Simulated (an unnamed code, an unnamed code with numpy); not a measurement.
# RbH: photoexcited carriers and the lattice, part 3 of 3

Wanted: the softening of RbH under strong photoexcitation. The cell was relaxed beforehand at this level; its volume lies 11.9 % under that of the starting entry.

unnamed code; DFT LDA, scalar-relativistic, plane waves, PAW.

So far. Step 3 (Ground state, excited electrons 0 e/cell): At this level the gap is 2.43 eV on the k-mesh of the self-consistent run, which can miss the band edges. The relaxed cell has a = 5.786 Å (conventional setting).

The database entry behind the starting cell differs from later determinations by our own check (0.1 to 0.3 % short, probably kX units), so it need not match the best structure at ambient conditions.

## (9) Self-consistent run, excited carriers

Contents of input.yaml:

```yaml
crystal:
  lattice:
    - [0.0, 2.8931946418, 2.8931946418]
    - [2.8931946418, 0.0, 2.8931946418]
    - [2.8931946418, 2.8931946418, 0.0]
  atoms:
    - { symbol: Rb, position: [0.0, 0.0, 0.0] }
    - { symbol: H, position: [0.5, 0.5, 0.5] }
kpoints:
  mp_grid: { grid: [10, 10, 10] }
hamiltonian:
  xc: lda
scf:
  occupations: { method: fermi_dirac, width: 0.026, conduction_electrons: 0.3 }
  n_extra_bands: 8
output:
  forces: true
  stress: true
  eigenvalues: true
  populations: true
```

Command:

```console
$ dft run input.yaml --threads 4 --pin off --max-ram 8192MiB --backend cpu --events-out ev --progress --plain --runs-dir out
```

Numbers of over 12 decimals in the logs are rounded to 6 here.

Output:

```text
[...]
Crystal: 2 atoms, lattice volume = 48.435 Å³
Basis set: ecut = 420 eV, 941 PW (Γ)
Bands: 14, of which v1, the nominal top of the filled ones, is band 5 counted from 1 (4 counted from 0)
Symmetry: 48 space group operations
[...]
k-points: 47 of 1000
[...]
k-point 1: bands = [... 1 lower, -7.0474, -6.9699, -6.9699, 0.3648, 8.8872, 9.5103, 9.6244, 9.6244, ... 5 higher]
  k-point 2: bands = [... 1 lower, -7.2588, -6.9909, -6.9909, 0.8344, 7.6772, 9.5748, 9.6275, 9.6275, ... 5 higher]
  k-point 46: bands = [... 1 lower, -7.4847, -7.3567, -7.2448, 1.6861, 7.3095, 7.7237, 9.0807, 12.7960, ... 5 higher]
--- Löwdin populations: 2 sites ---
  site symbol       q [e]
     0     Rb      8.5053
     1      H      1.3755
  spilling = 0.011916 (of n_electrons = 10.000000)
[key lines of the parts left out:]
SCF converged after 6 iterations
Free energy (F): -3185.750013 eV
Fermi energy:    4.015350 (holes 1.969664, electrons 6.061035) eV
P = ⅓ Tr σ = 0.0949 GPa (0.949 kbar)
```

The job ended after 0.67 s (4 threads of Arm Neoverse V1, shared host; peak memory 0.27 GiB; 2.1 s of CPU time).

## (10) Phonons, excited electrons 0.3 e/cell

input.yaml, the sections that differ from step 9:

```yaml
output:
  eigenvalues: true
phonons:
  method: fd
  supercell: [2, 2, 2]
  temperatures: { t_max: 1000, t_step: 50 }
  qpath:
    path:
      - [[0.0, 0.0, 0.0], [0.5, 0.0, 0.5], [0.625, 0.25, 0.625]]
      - [[0.375, 0.375, 0.75], [0.0, 0.0, 0.0], [0.5, 0.5, 0.5], [0.5, 0.25, 0.75], [0.5, 0.0, 0.5]]
    npoints: 10
# crystal, kpoints, hamiltonian, scf: as in step 9
```

Output:

```text
[...]
Crystal: 2 atoms, lattice volume = 48.435 Å³
Basis set: ecut = 420 eV, 941 PW (Γ)
Bands: 14, of which v1, the nominal top of the filled ones, is band 5 counted from 1 (4 counted from 0)
Symmetry: 48 space group operations
k-points: 47 of 1000
[...]
SCF iter   1: F=—  HF=-3185.903418 eV  |F-HF|=—  |Δ(HF+E_count)|=         —  Δρ=2.11e-2  dr2=3.86e-1  ethr=3.10e-3  ⟨swp⟩=7.5  Hψ=4355  notcnv=0
[...]
k-point 9: bands = [... 1 lower, -23.1095, -23.1095, -23.1027, -23.0843, -23.0843, -23.0801, -23.0775, -7.5569, ... 103 higher]
[...]
ASR residual: 1.409e-5 → 0.000e0 eV/Å²; symmetrization residual: 6.405e-6 eV/Å²
  largest component of a force at the reference: 5.1e-29 eV/Å
  ASR residual per site (eV/Å²): 1.40e-5 1.41e-5
  Γ frequencies (cm⁻¹): 0.00 0.00 0.00 527.90 527.90 527.90
[...]
[key lines of the parts left out:]
SCF converged after 2 iterations
Free energy (F): -25486.000102 eV
Fermi energy:    4.015415 (holes 1.969747, electrons 6.061084) eV
```

Wall time 25 s (4 threads); peak memory 1.5 GiB.

## (11) The series

This step: DFT LDA, scalar-relativistic, plane waves, PAW (unnamed code with numpy post-processing).

At the cell of the ground state; adiabatic phonons, no LO-TO term. Series, by row:

```
x electrons a cell held in the conduction bands (e/cell)  carriers (cm^-3)  pressure change (GPa)  gap between the band sets (eV)  Fermi level - valence top (eV)  largest force component (eV/Å)  highest Γ mode (cm⁻¹)  lowest optical Γ mode (cm⁻¹)  lowest mode off Γ (cm⁻¹)
                                                       0                 0                      0                           2.426                               -                               0                    482                           482                      51.1
                                                    0.04           8.26e20                 -0.084                           2.486                               -                               0                    497                           497                        50
                                                    0.12           2.48e21                 -0.162                           2.607                               -                               0                  516.7                         516.7                      58.4
                                                     0.3           6.19e21                  0.095                             2.9                               -                               0                  527.9                         527.9                      45.8
```

The frequency by x electrons a cell held in the conduction bands:

```
x electrons a cell held in the conduction bands (e/cell)  highest Γ mode (cm⁻¹)  lowest optical Γ mode (cm⁻¹)  lowest mode off Γ (cm⁻¹)
                                                   0.000                    482                           482                      51.1
                                                   0.040                    497                           497                        50
                                                   0.120                    517                           517                      58.4
                                                   0.300                    528                           528                      45.8
```

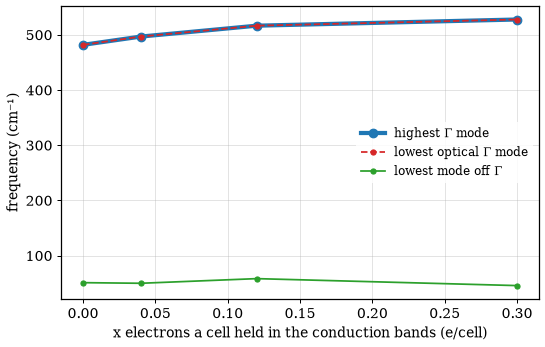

Frequency against x electrons a cell held in the conduction bands.

## (12) What came out

```
x electrons a cell held in the conduction bands (e/cell), first and last : 0 and 0.3
carriers (cm^-3), first and last                                         : 0 and 6.19e21
pressure change (GPa), first and last                                    : 0 and 0.095
gap between the band sets (eV), first and last                           : 2.426 and 2.9
highest Γ mode (cm⁻¹), first and last                                    : 482 and 527.9
lowest optical Γ mode (cm⁻¹), first and last                             : 482 and 527.9
lowest mode off Γ (cm⁻¹), first and last                                 : 51.1 and 45.8
```

What this shows: With 0.3 excited electrons a cell the highest zone-centre frequency rises by 9.5 %. The highest zone-centre frequency goes from 482 to 528 cm⁻¹ at the last point. The lowest frequency off the zone centre on the q-mesh goes from 51 to 46 cm⁻¹ at the last point. At the last point the carriers raise the mean pressure on the clamped cell by 0.1 GPa. Frequencies are ranked by size, not followed by pattern, so where modes cross a single mode can soften far more than these figures show. The ions stay at their ground-state places. The gap column is the Kohn–Sham value and leaves out the change in screened exchange among the carriers. Electrons and holes keep separate Fermi levels, as after a light pulse and before recombination. Spin–orbit coupling is left out, which can shift and split bands of the heavier elements.

[Launcher and loader lines and one remark on files are left out of these logs.]

[Logs are printed without paths, hosts, clocks, repeated set-up lines and the standing remarks that a program may print on its own settings, such as how far it seeks lower states.]

[Hosts, paths, dates, database ids (printed as entryN), source tags and the programs' standing remarks are cut or masked in the printed files.]
